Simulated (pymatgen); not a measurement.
# Simulated neutron powder pattern of CeIn₅Ir

CeIn₅Ir (space group P4/mmm, No. 123); a = 4.704 Å and c = 7.518 Å (computed by DFT). What is shown is a simulation from the crystal structure: neutrons of 1.5402 Å, from 10° to 75°, kinematic theory, the atoms at rest. Lines under 2 % of the strongest are left out.

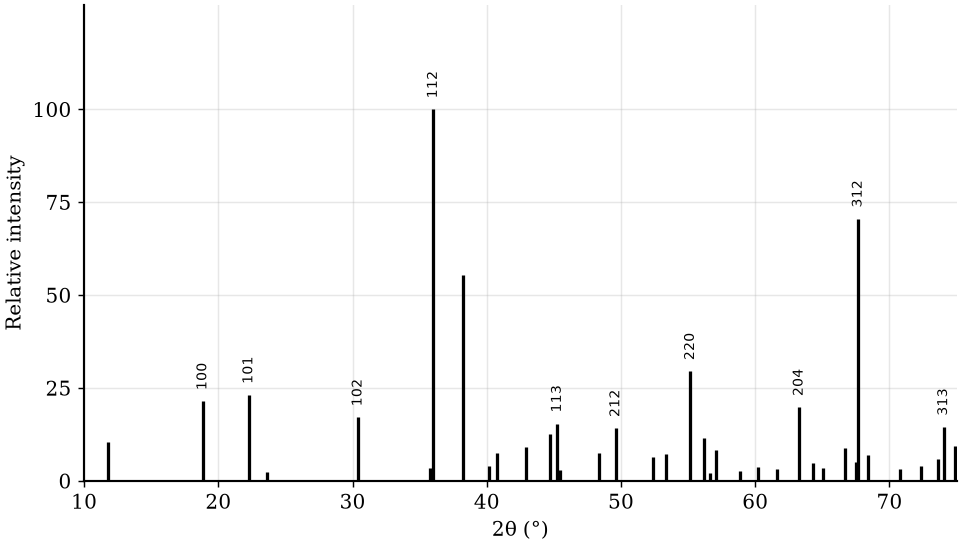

The strongest line is (112) at 2θ = 36.02°, which by Bragg's law belongs to a spacing of 2.491 Å. The next strongest, (312) at 67.67°, reaches 71 % of it. The lines (001), (003), (004) and (005) are orders of reflection by the same planes, stacked along the long c axis. Towards low angles the pattern ends with (001) at 11.76°, from planes 7.518 Å apart.

The nine strongest lines:

```
2θ (°)  d (Å)  hkl  planes  relative intensity
 18.85  4.704  100       4                  21
 22.27  3.987  101       8                  23
 30.41  2.937  102       8                  17
 36.02  2.491  112       8                 100
 38.23  2.352  200       4                  55
 45.26  2.002  113       8                  15
 55.17  1.663  220       4                  30
 63.27  1.468  204       8                  20
 67.67  1.383  312      16                  71
```

The run (pymatgen, neutron powder pattern, CeIn5Ir) took 1.2 s on 1 thread of Arm Neoverse V2, shared host.
